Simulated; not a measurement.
# The substitutional impurity Mg_Th in ThCl4 (I4_1/amd) at charge −1, part 3 of 3

Wanted: the geometry of Mg_Th at charge −1 in ThCl4 (I4_1/amd), and the states that it brings. We take a cell of 80 host atoms with 1 Th taken out and 1 Mg put in.

Plane-wave PAW DFT, PBEsol; relaxation and single points of a defect supercell at fixed charge in a uniform background.

So far. Step 2 (Relaxation, PBEsol): After 60 cycles the residual stands at 0.52, against 0.73 at cycle 31 and a least value of 0.23. The cap of 60 cycles in the input ended the loop. Step 3 (Relaxation): Among the atoms that came to bonding distance: Cl10–Cl48 2.65 Å (from 3.16).

### Step 4. Single point

Level of this step: plane-wave PAW DFT, PBEsol; single point of a supercell at fixed charge in a uniform background; PAW set soft_1.

The relaxed structure is kept and the sampling changed to a 2×2×2 shifted mesh. This run also reports how far each state near the gap is spread, and the spin density at the nuclei.

The sampling is now a 2×2×2 shifted mesh.

The input, qm1_M1.semi/input.yaml:

```yaml
crystal:
  checkpoint: "../qm1_M1.relax_smeared.run"
  host: checkpoint
total_charge: -1
basis:
  ecutwfc: 420
  xc_grid: 2
hamiltonian:
  xc: pbesol
  pseudopotentials: { kind: paw, paw: { folder: soft_1 }, xc_functional: pbe }
kpoints:
  mp_grid: { grid: [2, 2, 2], shift: [0.5, 0.5, 0.5] }
magnetization:
  spin_polarized: true
  initial_magnetization: 1
  spin_locking: { lock_magnetization: hard }
scf:
  occupations: { method: fermi_dirac, width: 0.01 }
  max_iter: 60
output:
  forces: true
  charged_corrections:
    epsilon: [4.05, 4.05, 3.65]
    static_epsilon: [11.69, 11.69, 6.61]
    defect_position: [0.5, 0.5, 0.5]
  eigenvalues: true
  eigenstates: { localisation: true }
  populations: true
  efg: {}
  write_density: true
  write_potential: true
  volumetric_format: npy
checkpoint:
  read: "../qm1_M1.relax_smeared.run"
  write: "../qm1_M1.semi.run"
  compress: false
  write_wavefunctions: false
  write_every: 100000
```

On the command line:

```bash
$ dft run input.yaml --threads 8 --pin off --max-ram 17899MiB --backend cpu --events-out ev --progress --plain --runs-dir out
```

Numbers of over 12 decimals in the logs are rounded to 6 here.

What it wrote:

```text
[...]
crystal.checkpoint: the structure is that of <dir>, a `relax` run, at its step 22: its result, under pbesol at a charge of -1 e; 80 atoms read, 0 with a starting moment; crystal.structure_sha256 for this input is
Th: projections on atomic orbitals take those of the free atom [Xe 4f14 5d10] 5f0 6s2 6p6 6d2 7s2, of charge +0.00 (hamiltonian.pseudopotentials.projection_atoms); [...]
Th: output.efg is read without spin–orbit coupling, which moves field gradients at and beside such atoms by some per cent and up to a factor of two; PAW files take it under magnetization.noncollinear and magnetization.spin_orbit
[...]
Crystal: 80 atoms, lattice volume = 2140.224 Å³
Basis set: ecut = 420 eV, 41909 PW (Γ), exchange–correlation on 192×192×192 points (8 copies of the dense FFT grid, shifted against one another)
Bands: 400, of which v1, the nominal top of the filled ones, is band 320 counted from 1 (319 counted from 0)
Symmetry: 1 space group operations
[...]
k-points: 4 of 8 (time reversal used)
[...]
Stability of the state it starts from, as read at its close in the collinear treatment: not read negative (Ritz values of 1 − χ₀K, real part plus size of imaginary part, from 0.98 to 1.4, by its mixing steps under no symmetry); [...]
Starting moments: Σ|m| = 1 μB on 80 of 80 sites; this step starts from the density that it was given
[...]
iter 1 solved again at ethr=9.11e-7 eV; its pass at ethr=3.10e-3 eV (dr2=5.82e-3 eV) is discarded
[...]
SCF iter   6: F=-265890.276099 eV  HF=-265890.276099 eV  |F-HF|=6.34e-9  |Δ(HF+E_count)|=   9.41e-8  Δρ=3.86e-7 (↑3.60e-7 ↓3.86e-7)  dr2=1.82e-8  dr2_m=3.89e-10  M=1.000 μB ∫|m|=1.076 μB  ethr=1.56e-11  ⟨swp⟩=12.9  Hψ=22979  notcnv=0
SCF 1 converged in 6 iterations: F = -265890.276099 eV  dr2 = 1.82e-8
[...]
SCF converged after 6 iterations
[...]
Magnetization: 1.0000 μB (320.0000 up, 319.0000 down)
Absolute magnetization: 1.0777 μB (∫|ρ↑−ρ↓|, with the PAW one-centre terms)
[...]
Per-site moments (μB) at R_I (Å): [(-0.0030998, 1.103085), (-6.4473687386850245e-6, 1.110817), (0.000187084, 1.132633), [... 77 left out ...]
Free energy (F): -265890.276099 eV
[...]
Internal energy: -265890.276099 eV  (E = F + TS)
E sigma→0 (E₀):  -265890.276099 eV
Fermi energy:    4.246278 (↑ 5.852220, ↓ 4.239808) eV
[...]
--- Forces (eV/Å), atoms counted from 1 ---
  atom   1  Th    -0.02766190     0.00099144    -0.01110913
  atom   2  Th    -0.00074503    -0.00464047     0.00147336
  [... 6 atoms left out ...]
  atom   9  Cl     0.00237149    -0.00054075    -0.00954775
  atom  10  Cl     0.00855686    -0.00393412     0.01756478
  [... 3 atoms left out ...]
  atom  14  Cl    -0.01550243     0.00126739     0.00333257
  [... 33 atoms left out ...]
  atom  48  Cl     0.00225092    -0.00064356    -0.02261840
  [... 4 atoms left out ...]
  atom  53  Cl     0.00021910    -0.00054331    -0.00798589
  [... 13 atoms left out ...]
  atom  67  Cl    -0.00055498    -0.00069496     0.00220731
  [... 3 atoms left out ...]
  atom  71  Th    -0.00464192     0.00622537     0.00602013
  atom  72  Mg     0.00774170     0.00182062     0.00883187
  [... 2 atoms left out ...]
  atom  75  Cl    -0.00378400     0.00466602    -0.00332330
  atom  76  Cl     0.00253910     0.00017725     0.00362827
  [... 4 atoms left out ...]
  max |Σ_I F_I| component: 2.42e-5 eV/Å
--- PAW observables at the nuclei: V_zz in 10²¹ V/m², potentials from the cell's mean, atoms counted from 1 ---
  [... 16 lines on atoms farther from the defect left out ...]
  atom   9  Cl V_zz =    +6.803954   η = 0.3729   by run symmetry: allowed
            electrostatic potential = -1776.434956 V   contact ρ = 24198.034067 e/Å³   contact ρ_s (e/Å³): all electrons -0.007970, valence -0.005644
  atom  10  Cl V_zz =   +21.922222   η = 0.3536   by run symmetry: allowed
[...]
atom  14  Cl V_zz =    -2.172849   η = 0.8914   by run symmetry: allowed
[...]
atom  48  Cl V_zz =   +18.307762   η = 0.9385   by run symmetry: allowed
[...]
atom  53  Cl V_zz =    +6.626678   η = 0.3561   by run symmetry: allowed
[...]
atom  67  Cl V_zz =    +5.332995   η = 0.1224   by run symmetry: allowed
[...]
atom  71  Th V_zz =   +14.697142   η = 0.8733   by run symmetry: allowed
[...]
atom  72  Mg V_zz =    +0.789394   η = 0.3262   by run symmetry: allowed
[...]
atom  75  Cl V_zz =    +9.435034   η = 0.0977   by run symmetry: allowed
[...]
atom  76  Cl V_zz =    +5.474055   η = 0.0955   by run symmetry: allowed
[...]
F Makov-Payne    = n/a  (the rows are of the electrons' constant alone; dft place-levels tells what screens the charge)
[...]
--- Band table (eV; the first three rows and the last of 8) ---
[...]
[... further k-points left out ...]
--- Löwdin populations: 80 sites ---
  site symbol       q [e]    m [muB]
     0     Th     11.3017    -0.0153
     1     Th     11.2807    -0.0001
  [... 6 atoms left out ...]
     8     Cl      7.3737     0.0057
     9     Cl      7.0362     0.4745
  [... 3 atoms left out ...]
    13     Cl      7.2019     0.0004
  [... 33 atoms left out ...]
    47     Cl      7.1812     0.4378
  [... 4 atoms left out ...]
    52     Cl      7.3683     0.0071
  [... 13 atoms left out ...]
    66     Cl      7.3321     0.0034
  [... 3 atoms left out ...]
    70     Th     11.2657    -0.0004
    71     Mg      8.4931    -0.0013
  [... 2 atoms left out ...]
    74     Cl      7.4160     0.0001
    75     Cl      7.3375     0.0055
  [... 4 atoms left out ...]
  spilling = 0.003314 (of n_electrons = 639.000000)
```

Wall time 3.3 min (8 threads of Intel Xeon Platinum 8559C (Emerald Rapids), shared host); peak memory 13 GiB.

Under PBEsol at a 2×2×2 shifted mesh the largest force component on this structure is 0.03 eV/Å.

From eigenstates.tsv, first k-point; energies on the run's zero. The participation number counts the atoms that a state is spread over, of 80; bands count from 0.

```csv
spin,band,energy (eV),occupation,participation,largest share on,share
down,313,3.702,1.00,22.7,Cl3,0.09
down,314,3.731,1.00,26.4,Cl40,0.09
down,315,3.779,1.00,8.5,Cl75,0.20
down,316,3.896,1.00,13.0,Cl9,0.14
down,317,3.933,1.00,7.1,Cl53,0.23
down,318,4.018,1.00,5.5,Cl14,0.33
down,319,4.437,0.00,2.7,Cl10,0.45
down,320,7.673,0.00,10.4,Th12,0.23
down,321,7.680,0.00,10.9,Th41,0.19
down,322,7.685,0.00,12.6,Th12,0.15
down,323,7.688,0.00,11.7,Th11,0.15
up,314,3.723,1.00,29.5,Cl26,0.07
up,315,3.736,1.00,29.9,Cl40,0.08
up,316,3.776,1.00,9.4,Cl75,0.19
up,317,3.896,1.00,11.9,Cl9,0.16
up,318,3.925,1.00,7.2,Cl53,0.24
up,319,4.019,1.00,5.8,Cl14,0.32
up,320,7.672,0.00,10.4,Th12,0.22
up,321,7.680,0.00,10.9,Th41,0.19
up,322,7.685,0.00,12.5,Th12,0.15
up,323,7.688,0.00,11.6,Th11,0.15
up,324,7.698,0.00,9.6,Th12,0.22
```

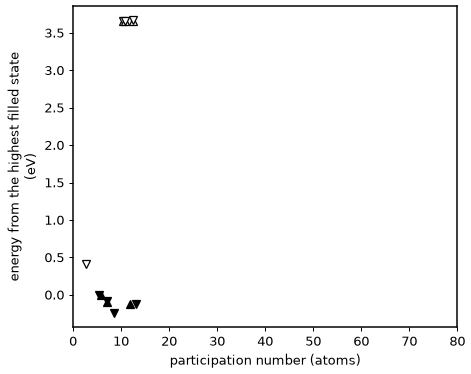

States next to the filling edge at the first k-point: energy against spread. Filled marks are occupied, open marks empty; triangles up and down are the spins.

Under PBEsol at the first k-point of a 2×2×2 shifted mesh, the highest filled state is spin up, spread over 6 of 80 atoms, and the lowest empty one, 0.42 eV above it, is spin down, spread over 3 of 80 atoms.

Löwdin populations of the atoms near the centre, and their excess over far atoms of the same element, which can also hold differences between inequivalent host sites (the log counts sites from 0):

```csv
atom,distance from the centre (Å),electrons,excess
Mg72,0.77,8.493,-
Cl48,2.40,7.181,0.021
Cl9,2.41,7.374,0.213
Cl53,2.43,7.368,0.208
Cl75,2.64,7.416,0.255
Cl10,2.92,7.036,-0.124
Cl76,3.14,7.337,0.177
Cl67,3.17,7.332,0.172
```

The largest moments in the atoms' spheres: Cl10 0.40, Cl48 0.37, Cl7 0.02, Cl16 0.01, Cl23 0.01, Cl29 0.01 μB.

Contact couplings A = (2/3) μ0 ge μB gN μN ρs / (2S h), for each element's most abundant magnetic isotope:

```
atom  isotope  distance from the centre (Å)  contact spin density (e/Å³)  A (MHz)
Cl48     35Cl                          2.40                        0.509     33.1
Cl10     35Cl                          2.92                        0.408     26.5
 Th1    229Th                          4.78                       -0.625    -13.3
 Cl7     35Cl                          5.30                       0.0685      4.4
Cl16     35Cl                          5.29                       0.0576      3.7
Cl45     35Cl                          5.77                       0.0252      1.6
Cl49     35Cl                          5.41                       0.0204      1.3
Cl23     35Cl                          6.26                       0.0126      0.8
Cl43     35Cl                          5.51                       0.0125      0.8
Cl29     35Cl                          6.31                       0.0114      0.7
```

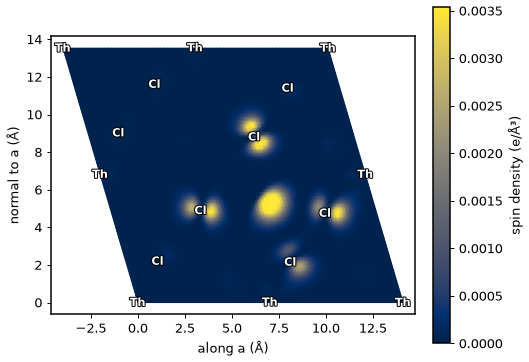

Spin density in the ac plane at fractional y = 0.500, through the centre, with atoms of Cl and Th within 0.45 Å of it.

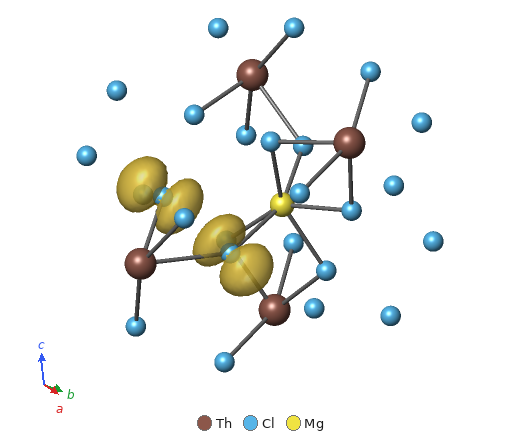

Surface of spin density = 0.027 e/Å³, which holds about 70 % of the integral of its size. Atoms within 5.5 Å of the centre are drawn. Bonds to atoms that aren't drawn are left out.

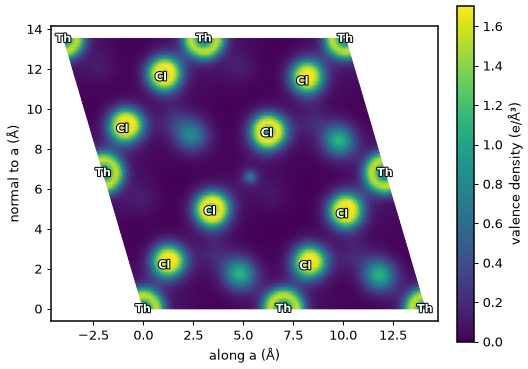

Valence density in the ac plane at fractional y = 0.500, through the centre, with atoms of Cl and Th within 0.45 Å of it. It is the smooth field of the valence electrons, not physical close to the nuclei.

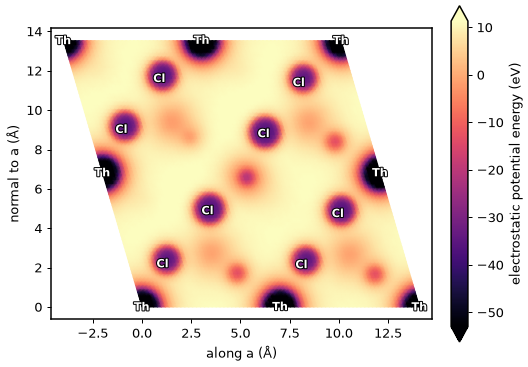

Electrostatic potential energy in the ac plane at fractional y = 0.500, through the centre, with atoms of Cl and Th within 0.45 Å of it. With pseudopotentials it is smooth inside the atoms' cores, unlike the true potential.

From the caveats of place-levels on the PBEsol run of this state at a 2×2×2 shifted mesh, each cut to its opening words:

- charge −1 (1 μB): how wide its charge is, is not read beside other atoms or cores, and a band state would take no correction
- charge −1 (1 μB): its displacements don't fall off away from the defect: farther atoms stand 0.056 Å off the host's places

### Step 5. Summary of results

| Property | Result |
| --- | --- |
| charge | −1 |
| total moment | 1.00 μB, locked in the input |
| energy gained in the first finished relaxation of this state as set up | 1.47 eV, from the randomly displaced start |
| largest displacement from the ideal sites | 0.78 Å |
| neighbours of Mg72 | Cl 2.41, Cl 2.55, Cl 2.56, Cl 2.62, Cl 2.64, Cl 2.69 Å |
| correction by place-levels, image charge and alignment (PBEsol) | 0.37 eV |
| move of Mg72 off its site | 0.78 Å |
| highest filled state at the first k-point | spin up, spread over 6 of 80 atoms |
| lowest empty state at the first k-point | 0.42 eV above it, spin down, spread over 3 of 80 atoms |
| largest moment in an atom's sphere | 0.40 μB on Cl10, 2.9 Å from the centre; 1 other comes within a tenth of that |
| largest contact hyperfine coupling | 33 MHz (35Cl, Cl48) |

At charge −1 the cell relaxes by 1.47 eV from its start (a figure that depends in part on that start) in its first finished relaxation; after the last one (PBEsol) atoms stand up to 0.78 Å from the ideal sites; at the first k-point the highest filled state is spread over 6 of 80 atoms and the lowest empty one lies 0.42 eV above it. place-levels (PBEsol) holds charge −1 at 1 μB, and puts (0/−1) at 0.27 eV and (−1/−2) at 0.66 eV above the valence top, with a gap of 3.73 eV. The energy fell by 1.468 eV from the randomly displaced start; against the sites as typed, Mg72 ends farthest off, by 0.78 Å, once the mean shift is taken out. Mg72 ends 0.77 Å from where it was put, so the defect's name tells the start alone. Fixed occupations did not converge here, and a width of 0.01 eV did. Limits: PBEsol makes the gap too small and tends to spread out bound carriers; spin–orbit coupling, which can matter with heavy atoms, is left out.

[Logs are printed without paths, hosts, clocks, repeated set-up lines and the standing remarks that a program may print on its own settings, such as how far it seeks lower states.]

[Hosts, paths, dates, database ids (printed as entryN), source tags and the programs' standing remarks are cut or masked in the printed files.]

[A defect's name tells the site on which it was built; relaxed atoms can leave that site.]

[For some hosts the program warned that the k-mesh of the response run may be too coarse for force constants and the static dielectric constant; such warnings are not shown here.]
